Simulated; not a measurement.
# CuCl: the gap under uniform expansion and compression

CuCl, cubic, space group F4̄3m (No. 216); a = 5.357 Å. The volume was set and the cell shape and atoms relaxed; bands by the unnamed code with r²SCAN. The gap is that between the band edges, searched over the whole zone.

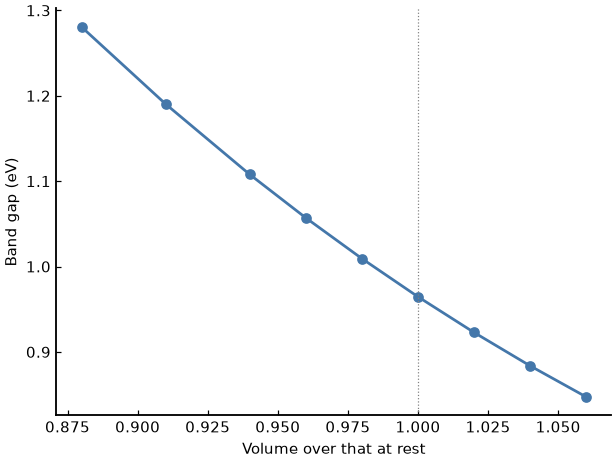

Around the cell at rest the gap narrows as the crystal expands: dE_g/d(ln V) is −2.2 eV, or 38 meV/GPa. The gap is direct, at Γ, at every volume shown. The gap itself is probably too small, as r²SCAN gaps mostly are.

Unless a measurement is named, the values are calculated.

Wall times in the study that this comes from, which may hold more runs than are used here (unnamed code, r2SCAN, CuCl, 2 atoms, cutoff 500 eV), all on 4 threads of Arm Neoverse V2, shared host:

| run | k-mesh | dense mesh | runs | wall time |
| --- | --- | --- | --- | --- |
| SCF | 6×6×6 | – | 1 | 1.9 s |
| cell relaxation | 9×9×9 | – | 2 | 14 to 15 s each |
| relaxation of atoms | 9×9×9 | – | 9 | 7.3 to 8.2 s each |
| SCF, dense-mesh levels and bands, from a saved state | 9×9×9 | 10×10×10 | 9 | 4.9 to 5.5 s each |
| SCF and states at listed k-points, from a saved state | 9×9×9 | – | 9 | 4.4 to 4.8 s each |

Each time is that of one step. Some steps read the files of earlier runs, which need not all be listed here.
